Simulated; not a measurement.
# LiTaO3 (R3c): V_Ta, q = −1, part 2 of 2

One charge state (−1) of a vacancy in LiTaO3 (R3c), run in a cell of 80 host atoms with 1 Ta taken out.

Plane-wave PAW DFT, PBEsol; relaxation and single points of a defect supercell at fixed charge in a uniform background.

So far: The structure; Geometry, PBEsol.

### 2. Geometry, PBEsol (continued)

Level of this step: plane-wave PAW DFT, PBEsol; relaxation of all atoms of a defect supercell at fixed charge in a uniform background.

The steps of the relaxation:

| step | energy less that of the first step (eV) | largest force component (eV/Å) |
| --- | --- | --- |
| 1 | 0.0000 | 2.7140 |
| 2 | -1.5350 | 0.8814 |
| 3 | -2.0917 | 0.6567 |
| 4 | -2.4034 | 0.8218 |
| 5 | -2.6121 | 0.3249 |
| 6 | -2.6864 | 0.2302 |
| 7 | -2.6295 | 1.0879 |
| 8 | -2.7164 | 0.1749 |
| 9 | -2.7211 | 0.1935 |
| 10 | -2.6938 | 0.6353 |
| 11 | -2.7384 | 0.2094 |
| 12 | -2.7527 | 0.2299 |
| 13 | -2.7584 | 0.0871 |
| 14 | -2.7619 | 0.0374 |
| 15 | -2.7632 | 0.0313 |
| 16 | -2.7634 | 0.0318 |
| 17 | -2.7636 | 0.0132 |
| 18 | -2.7636 | 0.0132 |

Relaxation steps 7, 10 were tried and not accepted.

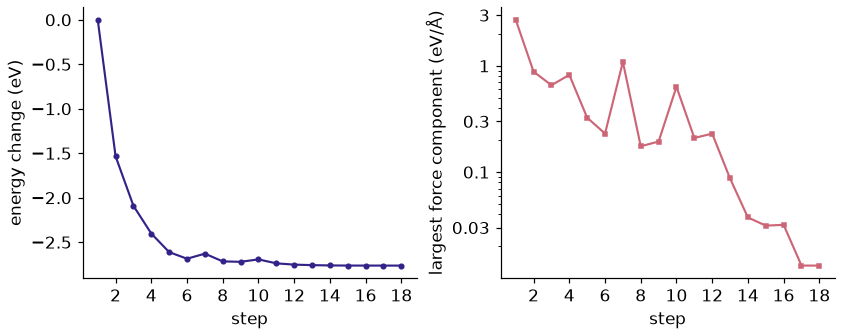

Energy and largest force along the relaxation.

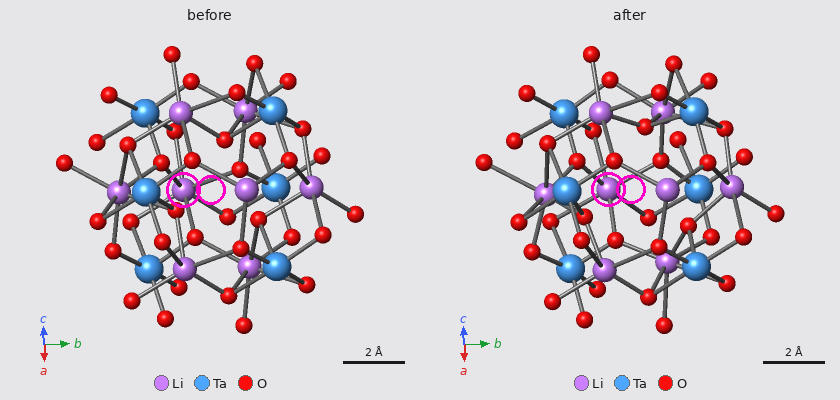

Before and after: the atoms that start within 5 Å of the centre. Li2, which moves most, is ringed if it is among them. A ring with no atom in it marks the empty centre.

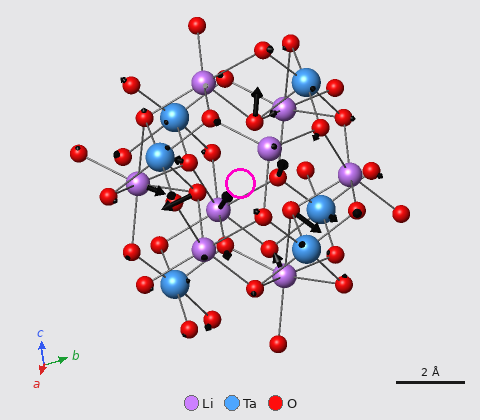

Displacements in the relaxation from the typed sites near the centre, exaggerated, the mean shift taken out; the longest in the cell stands for 0.57 Å. A ring marks the centre wherever it is empty.

The atoms that moved most (Å, from the sites as typed, ahead of the random displacement, the mean shift of all atoms taken out):

| atom | dx | dy | dz | length |
| --- | --- | --- | --- | --- |
| Li2 | -0.001 | -0.022 | 0.566 | 0.567 |
| O29 | -0.270 | -0.176 | -0.337 | 0.466 |
| O55 | 0.438 | -0.018 | -0.042 | 0.440 |
| O36 | -0.258 | -0.336 | -0.091 | 0.433 |
| O67 | -0.183 | 0.360 | -0.037 | 0.406 |
| Li50 | -0.173 | 0.195 | 0.010 | 0.261 |
| Li60 | 0.002 | -0.199 | 0.069 | 0.211 |
| O14 | 0.076 | -0.101 | -0.085 | 0.152 |

The largest force component ends at 0.0132 eV/Å, within the tolerance of 0.02 eV/Å. The energy fell by 2.76 eV, counted from the randomly displaced start.

Neighbours of the ideal centre at the end:

| atom | distance (Å) |
| --- | --- |
| O48 | 2.201 |
| O14 | 2.210 |
| O36 | 2.251 |
| O67 | 2.259 |
| O55 | 2.289 |
| Li2 | 2.420 |
| O29 | 2.479 |
| Li50 | 2.806 |
| Li60 | 2.840 |

### 3. Single point on the relaxed structure

The relaxed structure is kept and the sampling changed to a 2×2×2 shifted mesh. This run also reports how far each state near the gap is spread, and the spin density at the nuclei.

The sampling is now a 2×2×2 shifted mesh.

Input file qm1_M2.point/input.yaml:

```yaml
crystal:
  checkpoint: "../qm1_M2.relax.run"
  host: checkpoint
total_charge: -1
basis:
  ecutwfc: 420
  xc_grid: 2
hamiltonian:
  xc: pbesol
kpoints:
  mp_grid: { grid: [2, 2, 2], shift: [0.5, 0.5, 0.5] }
magnetization:
  spin_polarized: true
  initial_magnetization: 2
  spin_locking: { lock_magnetization: hard }
scf:
  occupations: { method: fermi_dirac, width: 0.01 }
  max_iter: 80
output:
  forces: true
  eigenvalues: true
  charged_corrections:
    epsilon: [5.06, 5.06, 5.17]
    static_epsilon: [42.66, 42.66, 37.55]
    defect_position: [0.499596, 0.499596, 0.499596]
  eigenstates: { localisation: true }
  populations: true
  efg: {}
  band_densities: [{ bands: [v1, v1] }, { bands: [c1, c1] }]
  write_density: true
  write_potential: true
  volumetric_format: npy
checkpoint:
  read: "../qm1_M2.relax.run"
  write: "../qm1_M2.point.run"
  compress: false
  write_wavefunctions: false
  write_every: 100000
```

The run is started by

```
> dft run input.yaml --threads 4 --pin off --max-ram 14131MiB --backend cpu --events-out ev --progress --plain --runs-dir out
```

Numbers of over 12 decimals in the logs are rounded to 6 here.

The program printed:

```text
[...]
crystal.checkpoint: the structure is that of <dir>, a `relax` run, at its step 18: its result, under pbesol at a charge of -1 e; 79 atoms read, 0 with a starting moment; crystal.structure_sha256 for this input is
Ta: output.efg is read without spin–orbit coupling, which moves field gradients at and beside such atoms by some per cent and up to a factor of two; PAW files take it under magnetization.noncollinear and magnetization.spin_orbit
[...]
Crystal: 79 atoms, lattice volume = 840.170 Å³
Basis set: ecut = 420 eV, 16399 PW (Γ), exchange–correlation on 150×150×150 points (8 copies of the dense FFT grid, shifted against one another)
Bands: 346, of which v1, the nominal top of the filled ones, is band 266 counted from 1 (265 counted from 0)
Symmetry: 1 space group operations
[...]
k-points: 4 of 8 (time reversal used)
[...]
Starting moments: Σ|m| = 2 μB on 79 of 79 sites; this step starts from the density that it was given
[...]
SCF iter   8: F=-177338.087526 eV  HF=-177338.087526 eV  |F-HF|=3.48e-8  |Δ(HF+E_count)|=   5.96e-8  Δρ=1.96e-6 (↑1.30e-6 ↓1.96e-6)  dr2=7.67e-8  dr2_m=5.36e-9  M=2.000 μB ∫|m|=4.285 μB  ethr=1.88e-11  ⟨swp⟩=10.8  Hψ=15143  notcnv=0
SCF 1 converged in 8 iterations: F = -177338.087526 eV  dr2 = 7.67e-8
[...]
SCF converged after 8 iterations
Stability checked in part: among states of this total moment the steps that led to this state did not find it unstable. No probe was made; neither looks for a lower state of another moment (fixed_total_moment; see scf.lower_state_search)
Magnetization: 2.0000 μB (267.0000 up, 265.0000 down)
Absolute magnetization: 4.2911 μB (∫|ρ↑−ρ↓|, with the PAW one-centre terms)
[...]
Per-site moments (μB) at R_I (Å): [(1.8332689861161787e-5, 0.819866), (0.000727558, 0.801901), (-0.000131767, 0.787766), [... 76 left out ...]
Free energy (F): -177338.087526 eV
[...]
Internal energy: -177338.087526 eV  (E = F + TS)
E sigma→0 (E₀):  -177338.087526 eV
Fermi energy:    7.446266 (↑ 7.429663, ↓ 7.580093) eV
[...]
--- Forces (eV/Å), atoms counted from 1 ---
  atom   1  Li    -0.00179103     0.00114798     0.00301899
  atom   2  Li     0.00624159     0.00076393    -0.00078689
  [... 11 atoms left out ...]
  atom  14  O      0.00106014     0.00899563     0.01152844
  [... 14 atoms left out ...]
  atom  29  O      0.01520145    -0.03798964     0.01451861
  atom  30  Li    -0.00005242    -0.00624407     0.00194925
  [... 5 atoms left out ...]
  atom  36  O     -0.00377354    -0.00924680    -0.00196849
  [... 11 atoms left out ...]
  atom  48  O      0.00736758     0.00152911     0.00070276
  [... 1 atom left out ...]
  atom  50  Li    -0.00288600     0.00073279     0.00661231
  [... 4 atoms left out ...]
  atom  55  O      0.00769215     0.00334844    -0.00159191
  [... 4 atoms left out ...]
  atom  60  Li     0.00356530    -0.00392586     0.00504485
  [... 6 atoms left out ...]
  atom  67  O     -0.00752743     0.00517402     0.00926469
  [... 12 atoms left out ...]
  max |Σ_I F_I| component: 8.76e-5 eV/Å
--- PAW observables at the nuclei: V_zz in 10²¹ V/m², potentials from the cell's mean, atoms counted from 1 ---
  [... 2 lines on atoms farther from the defect left out ...]
  atom   2  Li V_zz =    +0.051157   η = 0.4239   by run symmetry: allowed
            electrostatic potential = -173.624310 V   contact ρ = 92.967450 e/Å³   contact ρ_s (e/Å³): all electrons +0.006620, valence +0.006618
  [... 22 lines on atoms farther from the defect left out ...]
  atom  14  O  V_zz =    -3.700353   η = 0.1267   by run symmetry: allowed
[...]
atom  29  O  V_zz =   +15.717747   η = 0.1217   by run symmetry: allowed
[...]
atom  30  Li V_zz =    +0.094028   η = 0.4891   by run symmetry: allowed
[...]
atom  36  O  V_zz =   +17.723806   η = 0.1128   by run symmetry: allowed
[...]
atom  48  O  V_zz =    -2.905358   η = 0.1884   by run symmetry: allowed
[...]
atom  50  Li V_zz =    +0.129139   η = 0.8890   by run symmetry: allowed
[...]
atom  55  O  V_zz =   +17.219390   η = 0.1223   by run symmetry: allowed
[...]
atom  60  Li V_zz =    +0.108947   η = 0.5604   by run symmetry: allowed
[...]
atom  67  O  V_zz =   +18.279783   η = 0.1554   by run symmetry: allowed
[...]
F Makov-Payne    = n/a  (the rows are of the electrons' constant alone; dft place-levels tells what screens the charge)
[...]
--- Band table (eV; the first three rows and the last of 8) ---
[...]
[... further k-points left out ...]
--- Löwdin populations: 79 sites ---
  site symbol       q [e]    m [muB]
     0     Li      2.2867    -0.0001
     1     Li      2.2768     0.0012
  [... 11 atoms left out ...]
    13      O      6.7079     0.0028
  [... 14 atoms left out ...]
    28      O      6.5755    -0.5986
    29     Li      2.2831     0.0000
  [... 5 atoms left out ...]
    35      O      6.5720     0.6981
  [... 11 atoms left out ...]
    47      O      6.7105    -0.0053
  [... 1 atom left out ...]
    49     Li      2.2787    -0.0019
  [... 4 atoms left out ...]
    54      O      6.5696     0.6848
  [... 4 atoms left out ...]
    59     Li      2.2838    -0.0015
  [... 6 atoms left out ...]
    66      O      6.5725     0.7116
  [... 12 atoms left out ...]
  spilling = 0.005343 (of n_electrons = 532.000000)
--- Band densities, each state counted as filled ---
  window                                       electrons  max residual (eV)  cut levels
  bands: [v1, v1]                    1.000000 + 1.000000             1.4e-4           0
  bands: [c1, c1]                    1.000000 + 1.000000             1.4e-4           0
```

It took 3.2 min on 4 threads of Arm Neoverse V2, shared host; peak memory 5.7 GiB.

The column dr2 measures how far the density is from self-consistency, as an energy; F and HF (Harris–Foulkes) agree once it is small.

Under PBEsol at a 2×2×2 shifted mesh the largest force component on this structure is 0.13 eV/Å, so it isn't at rest in these settings.

From eigenstates.tsv, first k-point; energies on the run's zero. The participation number counts the atoms that a state is spread over, of 79; bands count from 0.

| spin | band | energy (eV) | occupation | participation | largest share on | share |
| --- | --- | --- | --- | --- | --- | --- |
| down | 259 | 7.002 | 1.00 | 27.9 | O14 | 0.10 |
| down | 260 | 7.072 | 1.00 | 17.2 | O36 | 0.15 |
| down | 261 | 7.106 | 1.00 | 25.1 | O67 | 0.12 |
| down | 262 | 7.165 | 1.00 | 15.8 | O36 | 0.18 |
| down | 263 | 7.196 | 1.00 | 12.8 | O14 | 0.20 |
| down | 264 | 7.261 | 1.00 | 12.7 | O48 | 0.19 |
| down | 265 | 7.893 | 0.00 | 7.1 | O67 | 0.25 |
| down | 266 | 8.105 | 0.00 | 4.8 | O55 | 0.33 |
| down | 267 | 8.171 | 0.00 | 3.7 | O36 | 0.47 |
| down | 268 | 11.027 | 0.00 | 19.7 | Ta42 | 0.10 |
| down | 269 | 11.099 | 0.00 | 22.8 | Ta3 | 0.09 |
| up | 261 | 6.961 | 1.00 | 31.1 | O14 | 0.08 |
| up | 262 | 6.976 | 1.00 | 28.0 | O39 | 0.09 |
| up | 263 | 7.046 | 1.00 | 35.5 | O29 | 0.06 |
| up | 264 | 7.072 | 1.00 | 27.0 | O64 | 0.09 |
| up | 265 | 7.152 | 1.00 | 9.9 | O14 | 0.24 |
| up | 266 | 7.229 | 1.00 | 9.3 | O48 | 0.23 |
| up | 267 | 7.647 | 0.00 | 3.2 | O29 | 0.50 |
| up | 268 | 11.024 | 0.00 | 19.6 | Ta42 | 0.10 |
| up | 269 | 11.096 | 0.00 | 22.6 | Ta3 | 0.09 |
| up | 270 | 11.163 | 0.00 | 21.3 | Ta3 | 0.11 |
| up | 271 | 11.313 | 0.00 | 20.5 | Ta53 | 0.11 |

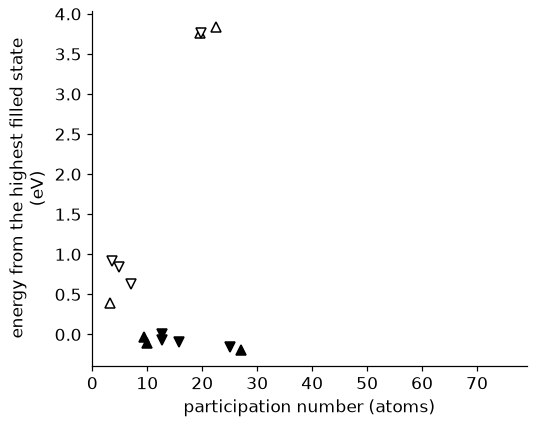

States next to the filling edge at the first k-point: energy against spread. Filled marks are occupied, open marks empty; triangles up and down are the spins.

Under PBEsol at the first k-point of a 2×2×2 shifted mesh, the highest filled state is spin down, spread over 13 of 79 atoms, and the lowest empty one, 0.39 eV above it, is spin up, spread over 3 of 79 atoms.

Valence electrons by atom (Löwdin), nearest atoms first, with the excess over far atoms of the same element, which can also hold differences between inequivalent host sites (the log counts sites from 0):

| atom | distance from the centre (Å) | electrons | excess |
| --- | --- | --- | --- |
| O48 | 2.20 | 6.711 | -0.030 |
| O14 | 2.21 | 6.708 | -0.033 |
| O36 | 2.25 | 6.572 | -0.169 |
| O67 | 2.26 | 6.572 | -0.168 |
| O55 | 2.29 | 6.570 | -0.171 |
| Li2 | 2.42 | 2.277 | -0.009 |
| O29 | 2.48 | 6.576 | -0.165 |
| Li50 | 2.81 | 2.279 | -0.008 |

The largest moments in the atoms' spheres: O67 0.58, O36 0.57, O55 0.56, O29 -0.49, O27 -0.26, O56 0.23 μB.

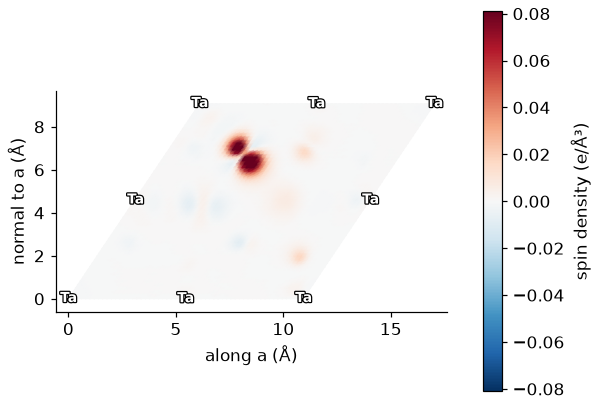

Spin density in the ac plane at fractional y = 0.500, through the centre, with atoms of Ta within 0.45 Å of it.

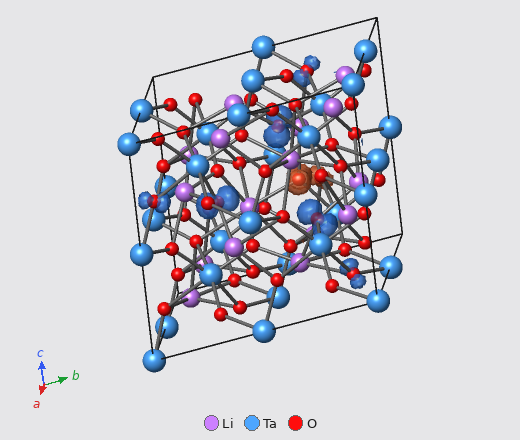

Surfaces of spin density = ±0.21 e/Å³, which hold about 50 % of the integral of its size. The two colours are the two signs. Bonds to atoms that aren't drawn are left out.

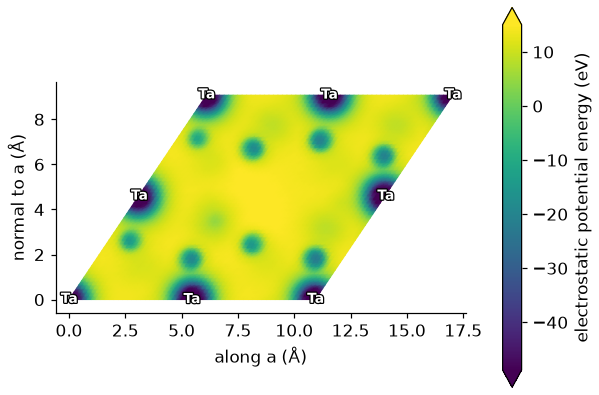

Electrostatic potential energy in the ac plane at fractional y = 0.500, through the centre, with atoms of Ta within 0.45 Å of it. With pseudopotentials it is smooth inside the atoms' cores, unlike the true potential.

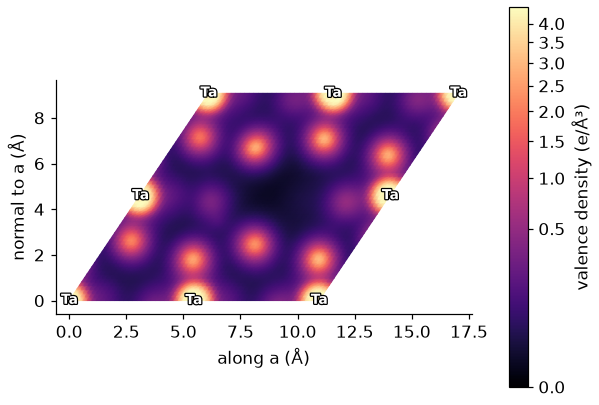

Valence density in the ac plane at fractional y = 0.500, through the centre, with atoms of Ta within 0.45 Å of it. It is the smooth field of the valence electrons, not physical close to the nuclei. The colour scale is stretched toward low values.

### 4. What came out

| Quantity | Value |
| --- | --- |
| charge | −1 |
| total moment | 2.00 μB, locked in the input |
| energy over the lowest state of this charge, uncorrected | 0.56 eV |
| energy gained in the first finished relaxation of this state as set up | 2.76 eV, from the randomly displaced start |
| largest displacement from the ideal sites | 0.57 Å |
| atoms nearest to the centre | O 2.20, O 2.21, O 2.25, O 2.26, O 2.29, Li 2.42, O 2.48 Å |
| highest filled state at the first k-point | spin down, spread over 13 of 79 atoms |
| lowest empty state at the first k-point | 0.39 eV above it, spin up, spread over 3 of 79 atoms |
| largest moment in an atom's sphere | 0.58 μB on O67; 2 others come within a tenth of that |

**Reading.** At charge −1 the cell relaxes by 2.76 eV from its start (a figure that depends in part on that start) in its first finished relaxation; after the last one (PBEsol) atoms stand up to 0.57 Å from the ideal sites; at the first k-point the highest filled state is spread over 13 of 79 atoms and the lowest empty one lies 0.39 eV above it. Another run of this charge, with another spin or start, lies 0.56 eV lower under PBEsol at a 2×2×2 shifted mesh, so this is not the ground state. The energy fell by 2.764 eV from the randomly displaced start; against the sites as typed, Li2 ends farthest off, by 0.57 Å, once the mean shift is taken out. Keep in mind: PBEsol makes the gap too small and tends to spread out bound carriers; spin–orbit coupling, which can matter with heavy atoms, is left out; force components of up to 0.13 eV/Å remain in a run at the final settings.

[Logs are printed without paths, hosts, clocks, repeated set-up lines and the standing remarks that a program may print on its own settings, such as how far it seeks lower states.]

[Hosts, paths, dates, database ids (printed as entryN), source tags and the programs' standing remarks are cut or masked in the printed files.]

[A defect's name tells the site on which it was built; relaxed atoms can leave that site.]

[For some hosts the program warned that the k-mesh of the response run may be too coarse for force constants and the static dielectric constant; such warnings are not shown here.]
